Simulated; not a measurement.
# Magnons of BeCo

BeCo (space group Pm3̄m, No. 221); a = 2.606 Å. Magnons computed with LDA in FLEUR, from exchange couplings between the atomic moments.

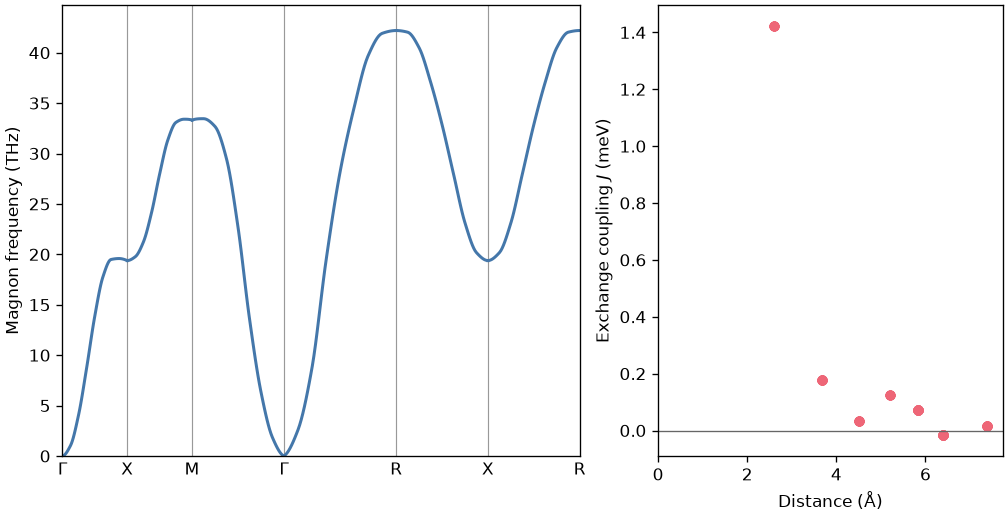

The order computed is ferromagnetic, with moments of 0.44 μB on Co. The one branch reaches up to 42.20 THz, at R. From Γ towards X the lowest branch starts as the square of the wavevector, as it should in a ferromagnet; the stiffness in that direction is about 190 meV Å². The right-hand panel shows the strongest couplings. The largest, 1.4 meV between Co atoms 2.61 Å apart, favours parallel moments. Energies are minus the sum of J e·e′ over all pairs, each counted twice, with unit vectors e. The energy of a magnon is set by couplings divided by the moment that turns. Here that is 0.5 μB an atom, more than the 0.4 μB inside the region counted as the atom: part of the spin density lies outside it. The calculation is adiabatic: no gap from magnetic anisotropy, and no damping, which in a metal can wash out the upper branches.

Wall times in the study that this comes from, which may hold more runs than are used here (FLEUR, BeCo, 2 atoms), all on 4 MPI ranks of Intel Xeon Platinum 8488C (Sapphire Rapids), shared host:

| run | level | k-mesh | q-mesh | wall time |
| --- | --- | --- | --- | --- |
| SCF | LDA, LAPW, spin-polarised | 10×10×10 | – | 2.1 min |
| force theorem on a stored density | LDA, LAPW | 12×12×12 | 6×6×6 | 7.4 min |

Each time is that of one step. Some steps read the files of earlier runs, which need not all be listed here.
